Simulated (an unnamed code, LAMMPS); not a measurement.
## Glassy 79SiO2-5MgO-5Li2O-5ZnO-7MnO (mol %) (119 atoms): cost and accuracy of settings

Aim: see how far forces, energy, pressure and gap of glassy 79SiO2-5MgO-5Li2O-5ZnO-7MnO (mol %) (119 atoms) move when the settings change, and what each change costs. A setting counts as converged where the r.m.s. difference of forces stays under 1 % of the r.m.s. force.

Method: Kohn-Sham DFT, PBE, PAW (set soft_2), plane waves, in the unnamed code.

**1. The starting structure**

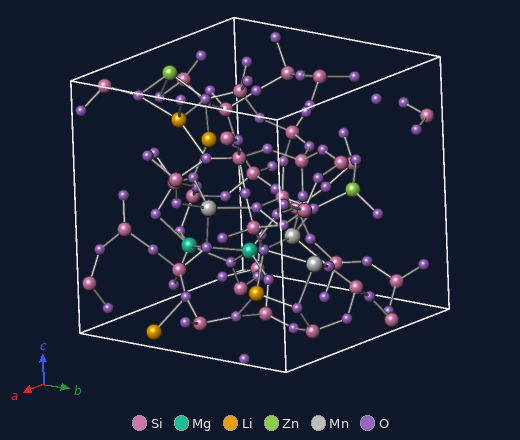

Start, viewed slightly off an axis; silicon pink, magnesium teal, lithium orange, zinc green, manganese light grey, oxygen purple. Bonds to atoms that aren't drawn are left out. Some periodic images of atoms are drawn too.

The cell holds 119 atoms: 33 Si, 2 Mg, 4 Li, 2 Zn, 3 Mn and 75 O. Its edges and angles: a = 11.663 Å, b = 11.663 Å, c = 11.663 Å, α = 90.0°, β = 90.0°, γ = 90.0°. 119 atoms (33 Si, 2 Mg, 4 Li, 2 Zn, 3 Mn, 75 O) placed at random at 2.46 g/cm³, melted at 4000 K for 10 ps at fixed volume with the Morse and Coulomb pair potential with partial charges (Pedone, Malavasi, Menziani, Cormack and Segre, J. Phys. Chem. B 110, 11780 (2006)). Quenched from 4000 K to 300 K at 50 K/ps and fixed volume, held 10 ps at zero pressure, then minimised at fixed cell.

What the set-up can't give: The quench rate of 50 K/ps is orders of magnitude faster than experiment, which tends to freeze in extra defects. The starting topology of bonds comes from the classical model, and needn't be the one that DFT or experiment would give. Without a Hubbard term or exact exchange, open shells on Mn are likely too delocalised. Only the Γ point is sampled in the main run, in a cell whose shortest periodic width is 12 Å.

**2. Making the structure**

A classical potential supplies the starting structure, since it reaches far longer times than DFT.

This step: classical MD, Morse and Coulomb pair potential with partial charges (Pedone, Malavasi, Menziani, Cormack and Segre, J. Phys. Chem. B 110, 11780 (2006)) (LAMMPS 22 Jul 2025 - Update 4).

The input, in.lmp:

```
# melt-quench of Si33Mg2Li4Zn2Mn3O75
units metal
atom_style charge
boundary p p p
region box block 0 11.9051 0 11.9051 0 11.9051
create_box 6 box
mass 1 28.0850   # Si
mass 2 24.3050   # Mg
mass 3 6.9400   # Li
mass 4 65.3800   # Zn
mass 5 54.9380   # Mn
mass 6 15.9990   # O
create_atoms 1 random 33 655265 NULL overlap 1.5 maxtry 2000
create_atoms 2 random 2 655272 NULL overlap 1.5 maxtry 2000
create_atoms 3 random 4 655279 NULL overlap 1.5 maxtry 2000
create_atoms 4 random 2 655286 NULL overlap 1.5 maxtry 2000
create_atoms 5 random 3 655293 NULL overlap 1.5 maxtry 2000
create_atoms 6 random 75 655300 NULL overlap 1.5 maxtry 2000
pair_style hybrid/overlay pedone 5.5 coul/long 8.0
pair_coeff * * coul/long
pair_coeff 1 6 pedone 0.340554 2.006700 2.100000 1   # Si-O
pair_coeff 2 6 pedone 0.038908 2.281000 2.586153 5   # Mg-O
pair_coeff 3 6 pedone 0.001114 3.429506 2.681360 1   # Li-O
pair_coeff 4 6 pedone 0.001221 3.150679 2.851850 1   # Zn-O
pair_coeff 5 6 pedone 0.029658 1.997543 2.852075 3   # Mn-O
pair_coeff 6 6 pedone 0.042395 1.379316 3.618701 22   # O-O
set type 1 charge 2.4
set type 2 charge 1.2
set type 3 charge 0.6
set type 4 charge 1.2
set type 5 charge 1.2
set type 6 charge -1.2
kspace_style pppm 1.0e-4
neigh_modify delay 0 every 1 check yes
# [... 22 lines left out ...]
thermo 1666
fix md all npt temp 300 300 0.2 iso 0 0 2
run 5000 post no
unfix md
thermo 100
min_style cg
minimize 0 1e-3 2000 20000
write_dump all custom glass.dump id type xs ys zs modify sort id
```

Launch:

```console
> lmp -in in.lmp -log none -nocite
```

Numbers of over 12 decimals in the logs are rounded to 6 here.

The log of the run:

```text
LAMMPS (22 Jul 2025 - Update 4)
Created orthogonal box = (0 0 0) to (11.9051 11.9051 11.9051)
Created 33 atoms
Created 2 atoms
Created 4 atoms
Created 2 atoms
Created 3 atoms
Created 75 atoms
PPPM initialization ...
  G vector (1/distance) = 0.37421782
  grid = 12 12 12
  estimated relative force accuracy = 8.843969e-05
   Step          Time           Temp          PotEng         Press         Density
         0   0              0             -3.5379181      481307.32      2.4590056
        90   0.18           0             -15.75389      -24895.568      2.4590056
Minimization stats:
  Stopping criterion = energy tolerance
  Energy initial, next-to-last, final =
     -3.53791811724215  -15.7525850809555  -15.7538895990767
  Force two-norm initial, final = 346.63798 2.7796164
  Iterations, force evaluations = 90 109
   Step          Time           Temp          PotEng         Press         Density
         0   0              4000          -15.75389       13725.705      2.4590056
       500   1              1759.3638     -15.541352      8881.7493      2.4590056
      1000   2              1693.0464     -15.583784      9404.7948      2.4590056
[... 3 lines left out ...]
      2499   4.998          4173.7175     -15.264294      3859.5857      2.4590056
      3332   6.664          3577.747      -15.241981     -1823.5523      2.4590056
      4165   8.33           4147.5834     -15.128423      35096.947      2.4590056
      4998   9.996          3551.6551     -15.16115       15908.307      2.4590056
      5831   11.662         3953.2939     -15.226203      23326.348      2.4590056
[... 1 line left out ...]
   Step          Time           Temp          PotEng         Press         Density
[... 12 lines left out ...]
   Step          Time           Temp          PotEng         Press         Density
[... 3 lines left out ...]
     46648   93.296         293.00094     -15.88132       2048.2306      2.6137072
     48000   96             278.41311     -15.878689     -3460.6971      2.6151929
   Step          Time           Temp          PotEng         Press         Density
     48000   96             278.41311     -15.878695     -3464.5193      2.6151929
     48019   96.038         278.41311     -15.918388     -911.00475      2.6151929
Minimization stats:
  Stopping criterion = linesearch alpha is zero
  Energy initial, next-to-last, final =
      -15.878694939135  -15.9183878290178  -15.9183878290178
  Force two-norm initial, final = 15.283876 0.61220076
  Iterations, force evaluations = 19 69
```

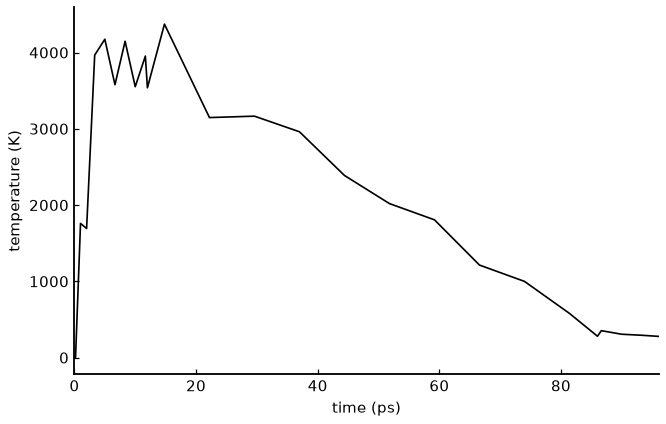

Temperature, plotted against time.

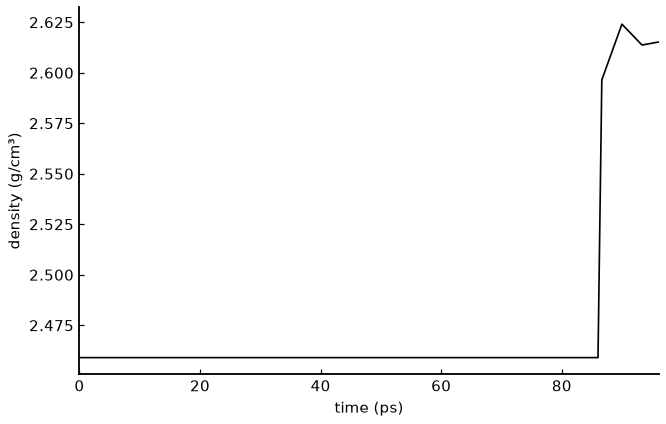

Density against time.

**3. Plane-wave single point**

The first run fixes the reference, at a cutoff of 420 eV.

The input, input.yaml:

```yaml
crystal:
  lattice:
    - [11.66322, 0.0, 0.0]
    - [0.0, 11.66322, 0.0]
    - [0.0, 0.0, 11.66322]
  atoms:
    - { symbol: Si, position: [0.37057, 0.56504, 0.72538] }
    - { symbol: Si, position: [0.73744, 0.28498, 0.2296] }
    - { symbol: Si, position: [0.37068, 0.28566, 0.06326] }
    - { symbol: Si, position: [0.8408, 0.98954, 0.60031] }
    - { symbol: Si, position: [0.41257, 0.53929, 0.47542] }
    - { symbol: Si, position: [0.5481, 0.74922, 0.68574] }
    - { symbol: Si, position: [0.03344, 0.9528, 0.76709] }
    - { symbol: Si, position: [0.63419, 0.61556, 0.0802] }
    - { symbol: Si, position: [0.83901, 0.73761, 0.49187] }
    - { symbol: Si, position: [0.07287, 0.61517, 0.53748] }
    - { symbol: Si, position: [0.96617, 0.0291, 0.19303] }
    - { symbol: Si, position: [0.12926, 0.17688, 0.06505] }
    - { symbol: Si, position: [0.05392, 0.29734, 0.83894] }
    - { symbol: Si, position: [0.46371, 0.92502, 0.19117] }
    - { symbol: Si, position: [0.21932, 0.12242, 0.70973] }
    - { symbol: Si, position: [0.20952, 0.44341, 0.36816] }
    - { symbol: Si, position: [0.06522, 0.80151, 0.09566] }
    - { symbol: Si, position: [0.52074, 0.43876, 0.90788] }
    - { symbol: Si, position: [0.6795, 0.87856, 0.063] }
    - { symbol: Si, position: [0.26764, 0.93425, 0.01424] }
    - { symbol: Si, position: [0.88845, 0.14719, 0.4066] }
    - { symbol: Si, position: [0.84716, 0.04091, 0.94791] }
    - { symbol: Si, position: [0.1609, 0.53939, 0.88959] }
    - { symbol: Si, position: [0.42184, 0.08473, 0.87395] }
    - { symbol: Si, position: [0.96228, 0.72244, 0.87469] }
    - { symbol: Si, position: [0.61349, 0.99332, 0.73236] }
    - { symbol: Si, position: [0.15193, 0.1908, 0.44971] }
    - { symbol: Si, position: [0.55907, 0.13391, 0.50666] }
    - { symbol: Si, position: [0.11879, 0.5529, 0.14325] }
    - { symbol: Si, position: [0.86179, 0.47812, 0.0778] }
    - { symbol: Si, position: [0.76588, 0.61995, 0.73158] }
    - { symbol: Si, position: [0.90814, 0.42177, 0.65062] }
    - { symbol: Si, position: [0.34434, 0.04732, 0.38648] }
    - { symbol: Mg, position: [0.49706, 0.43859, 0.26822] }
    - { symbol: Mg, position: [0.53539, 0.17553, 0.25825] }
    - { symbol: Li, position: [0.77491, 0.33977, 0.84164] }
    - { symbol: Li, position: [0.87739, 0.26408, 0.01493] }
    - { symbol: Li, position: [0.80886, 0.71579, 0.22052] }
    - { symbol: Li, position: [0.56703, 0.31529, 0.70771] }
    - { symbol: Zn, position: [0.28911, 0.78427, 0.51214] }
    - { symbol: Zn, position: [0.63461, 0.18978, 0.96919] }
    - { symbol: Mn, position: [0.70526, 0.91932, 0.34267], spin: 5.0 }
    - { symbol: Mn, position: [0.68271, 0.39465, 0.47694], spin: 5.0 }
    - { symbol: Mn, position: [0.5674, 0.70662, 0.38592], spin: -5.0 }
    - { symbol: O, position: [0.7619, 0.72057, 0.38235] }
    - { symbol: O, position: [0.96284, 0.76893, 0.00708] }
    - { symbol: O, position: [0.35876, 0.97146, 0.918] }
    - { symbol: O, position: [0.26284, 0.56844, 0.80554] }
    - { symbol: O, position: [0.84177, 0.67856, 0.8297] }
    - { symbol: O, position: [0.00868, 0.82189, 0.79239] }
    - { symbol: O, position: [0.86412, 0.42504, 0.95564] }
    - { symbol: O, position: [0.82597, 0.09688, 0.51769] }
    - { symbol: O, position: [0.00628, 0.52123, 0.62424] }
    - { symbol: O, position: [0.52988, 0.84789, 0.27774] }
    - { symbol: O, position: [0.04129, 0.23337, 0.96806] }
    - { symbol: O, position: [0.82283, 0.23061, 0.32193] }
    - { symbol: O, position: [0.63622, 0.6549, 0.74045] }
    - { symbol: O, position: [0.56483, 0.95634, 0.09643] }
    - { symbol: O, position: [0.16919, 0.84075, 0.00883] }
    - { symbol: O, position: [0.14278, 0.21281, 0.77857] }
    - { symbol: O, position: [0.34974, 0.45882, 0.37874] }
    - { symbol: O, position: [0.80365, 0.67514, 0.60941] }
    - { symbol: O, position: [0.57819, 0.77309, 0.55748] }
    - { symbol: O, position: [0.18026, 0.3197, 0.4149] }
    - { symbol: O, position: [0.88983, 0.05393, 0.08019] }
    - { symbol: O, position: [0.96866, 0.68839, 0.47548] }
    - { symbol: O, position: [0.19947, 0.15211, 0.57745] }
    - { symbol: O, position: [0.77245, 0.5833, 0.09957] }
    - { symbol: O, position: [0.38279, 0.66535, 0.44132] }
    - { symbol: O, position: [0.15992, 0.00088, 0.75033] }
    - { symbol: O, position: [0.90446, 0.03606, 0.31361] }
    - { symbol: O, position: [0.95674, 0.32676, 0.74251] }
    - { symbol: O, position: [0.74908, 0.94068, 0.96006] }
    - { symbol: O, position: [0.05326, 0.62215, 0.87527] }
    - { symbol: O, position: [0.82895, 0.87593, 0.52125] }
    - { symbol: O, position: [0.10123, 0.6899, 0.16598] }
    - { symbol: O, position: [0.41659, 0.39167, 0.98911] }
    - { symbol: O, position: [0.54607, 0.51945, 0.46439] }
    [... 35 atom lines left out ...]
    - { symbol: O, position: [0.14162, 0.53424, 0.44693] }
    - { symbol: O, position: [0.59562, 0.25495, 0.55451] }
    - { symbol: O, position: [0.78996, 0.15884, 0.91377] }
    - { symbol: O, position: [0.19356, 0.05609, 0.02945] }
    - { symbol: O, position: [0.95828, 0.01133, 0.87262] }
    - { symbol: O, position: [0.16186, 0.70252, 0.5857] }
magnetization:
  spin_polarized: true
kpoints:
  mp_grid: { grid: [1, 1, 1] }
hamiltonian:
  xc: pbe
scf:
  occupations: { method: gaussian, width: 0.025 }
output:
  forces: true
  stress: true
  populations: true
  dos:
    method: { smearing: { sigma: 0.08 } }
    de: 0.1
    projected: { site_lists: { Li: [Li], Mg: [Mg], Mn: [Mn], O: [O], Si: [Si] } }
  eigenvalues: true
  write_density: true
  write_potential: true
  volumetric_format: npy
```

Launch:

```console
> dft run input.yaml --threads 8 --pin off --max-ram 15872MiB --backend cpu --events-out ev --progress --plain --runs-dir out
```

The log of the run:

```text
Engine: dft, aarch64-unknown-linux-gnu
Pseudopotentials: kind: paw
Pseudopotential: Si, paw, valence charge 4, recommended cutoff 420 eV (normal), Si.paw
Pseudopotential: Mg, paw, valence charge 10, recommended cutoff 420 eV (normal), Mg.paw
Pseudopotential: Li, paw, valence charge 3, recommended cutoff 420 eV (normal), Li.paw
Pseudopotential: Zn, paw, valence charge 12, recommended cutoff 420 eV (normal), Zn.paw
Pseudopotential: Mn, paw, valence charge 15, recommended cutoff 420 eV (normal), Mn.paw
Pseudopotential: O, paw, valence charge 6, recommended cutoff 420 eV (normal), O.paw
Functional definition: PBE
  parameter kappa = 0.804
  parameter beta = 0.066725
  exchange = pbe_x(kappa = kappa, mu = beta*pi^2/3)
  correlation = pbe_c(beta = beta)
Crystal: 119 atoms, lattice volume = 1586.556 Å³
Basis set: ecut = 420 eV, 31103 PW (Γ), exchange–correlation on 160×160×160 points (8 copies of the dense FFT grid, shifted against one another)
Bands: 468, of which v1, the nominal top of the filled ones, is band 342 counted from 1 (341 counted from 0)
Symmetry: 1 space group operations
Space group: P1 (ITA 1), of the structure as read, at distance tolerance 1.2e-4 Å
Magnetic group: BNS 1.1 (UNI 1), of the structure as read, at distance tolerance 1.2e-4 Å
k-points: 1
Non-local potential: Si, projectors of the file, l = 0: 2, l = 1: 2, l = 2: 2
Non-local potential: Mg, projectors of the file, l = 0: 3, l = 1: 2, l = 2: 1
Non-local potential: Li, projectors of the file, l = 0: 3, l = 1: 2, l = 2: 1
Non-local potential: Zn, projectors of the file, l = 0: 2, l = 1: 2, l = 2: 3, l = 3: 1
Non-local potential: Mn, projectors of the file, l = 0: 3, l = 1: 2, l = 2: 3, l = 3: 1
Non-local potential: O, projectors of the file, l = 0: 2, l = 1: 2, l = 2: 1
PAW form: soft (Blöchl's): semilocal exchange-correlation on the pseudo side does not see the compensation charge
PAW one-centre angular grid: Si, 110 points (default); XC on 64 Gauss nodes
PAW one-centre angular grid: Mg, 110 points (default); XC on 64 Gauss nodes
PAW one-centre angular grid: Li, 110 points (default); XC on 64 Gauss nodes
PAW one-centre angular grid: Zn, 590 points (default); XC on 64 Gauss nodes
PAW one-centre angular grid: Mn, 590 points (default); XC on 64 Gauss nodes
PAW one-centre angular grid: O, 110 points (default); XC on 64 Gauss nodes
Initial density: superposition of atomic densities (chi_scale 0.1, normalization cell, long waves of neutral atoms (reshape's long-wave potential 2.04 eV rms, cloud 2.07 Å wide))
Starting moments: Σ|m| = 15 μB on 3 of 119 sites
Initial wavefunctions: pseudopotential atomic-orbital guess
[...]
SCF converged after 16 iterations
Magnetization: 5.0000 μB (344.0000 up, 339.0000 down)
Absolute magnetization: 14.7898 μB (∫|ρ↑−ρ↓|, with the PAW one-centre terms)
Spin contamination: 4.9731 ħ² per cell (⟨S²⟩ above its minimum at these occupations)
Per-site moments (μB) at R_I (Å): [(-3.652854971281064e-5, 0.646243), (0.000739768, 0.656642), (2.062027834283581e-5, 0.647031), (4.9533648335994376e-5, 0.651245), (0.000813352, 0.644411), [...]
Free energy (F): -86652.446639 eV
Harris-Foulkes:  -86652.446639 eV  (|F-HF|=3.80e-8)
Internal energy: -86652.446639 eV  (E = F + TS)
E sigma→0 (E₀):  -86652.446639 eV
Fermi energy:    5.862796 eV
--- Per-component energies (eV) ---
  E_band       = -4772.615215
  E_kinetic    = 16291.792401
  E_local      = -60977.166462  (includes V_loc(G=0)·N_el)
  E_nonlocal   = 6474.117229
  E_hartree    = 23744.509734
  E_xc         = -8119.287068
  E_vxc        = -9338.886102  (∫ρ·V_xc dr)
  E_paw        = -37122.584963  (= ΣΔE_a)
  E_vpaw       = -4711.666161  (= ΣTr[D̂ρ^β])
  E_aug_tail   = 0.192304  (compensation charges beyond the density's cutoff)
  E_ewald      = -26944.019814
  E_smearing   = -0.000000  (= −TS)
  E_closure    = -0.000000  (closes the sum)
  Σ components = -86652.446639   (vs F -86652.446639, Δ=0.00e0)
--- Forces (eV/Å), atoms counted from 1 ---
  atom   1  Si     1.58826401     0.02075169    -0.66979231
  atom   2  Si    -0.18751171     0.12762830    -1.34133360
  atom   3  Si     0.75626432    -1.09459436    -1.48376516
  atom   4  Si    -0.31982263    -1.41637710     0.43056935
  atom   5  Si    -0.43342425     0.66397562     1.04342618
  atom   6  Si     1.34370140    -0.62177429    -1.53130922
  atom   7  Si    -1.93543758     0.65713372     1.01219920
  atom   8  Si     0.21577503    -0.69032108     0.31354958
[...]
atom  13  Si     0.88321607    -0.10867454     0.19703712
  atom  14  Si     0.41434964     0.29279465    -0.70350879
[...]
atom 118  O      0.63985537     0.30548917    -0.26258752
  atom 119  O      1.64516112     1.49679738     0.81779209
  max |Σ_I F_I| component: 5.32e-5 eV/Å
--- Stress (GPa, compression-positive) ---
        4.780194       0.615825       0.718878
        0.615825       5.281679       0.956472
        0.718881       0.956474       4.290666
  P = ⅓ Tr σ = 4.7842 GPa (47.842 kbar)
--- Band table (eV) ---
  k-point 0 ↑: bands = ["-76.5797", "-76.3777", "-70.7248", "-70.6788", [... 452 levels ...], "13.8454", "13.8811", "13.8955", "13.9098", "13.9573", "14.0029", "14.0287", "14.0323", "14.0876", "14.1383", "14.1470", "14.2254"]
  k-point 0 ↓: bands = ["-75.6295", "-71.6183", "-71.4491", "-70.7247", [... 452 levels ...], "13.8482", "13.8998", "13.9113", "13.9512", "14.0154", "14.0211", "14.0634", "14.0954", "14.1215", "14.1617", "14.1790", "14.2205"]
--- Löwdin populations: 119 sites ---
  site symbol       q [e]    m [muB]
     0     Si      2.1852    -0.0000
     1     Si      2.3270     0.0027
     2     Si      2.2585     0.0001
[...]
118      O      6.9583    -0.0007
  spilling = 0.012144 (of n_electrons = 683.000000)
```

Elapsed: 47 s, on 8 threads of Arm Neoverse V2, shared host; peak memory 4.1 GiB.

The program notes that the stability of the SCF solution was not settled and the exchange-correlation potential is rough where the density is thin.

Numbers from this run:

```
free energy                                      : -86652.4466 eV
free energy per atom                             : -728.1718 eV/atom
SCF cycles                                       : 16
pressure                                         : 4.784 GPa
r.m.s. force component                           : 0.9332 eV/Å
longest force                                    : 2.984 eV/Å
Fermi energy                                     : 5.863 eV
gap (highest filled to lowest empty level) : 1.974 eV
total moment                                     : 5 μB
absolute moment                                  : 14.79 μB
spilling of the projection                       : 0.01214
```

The r.m.s. force component of 0.93 eV/Å and the pressure of 4.8 GPa set the scale for the differences below.

(Part 1 of 4 ends here.)

[Logs are printed without paths, hosts, clocks, repeated set-up lines and the standing remarks that a program may print on its own settings, such as how far it seeks lower states.]

[Hosts, paths, dates, database ids (printed as entryN), source tags and the programs' standing remarks are cut or masked in the printed files.]
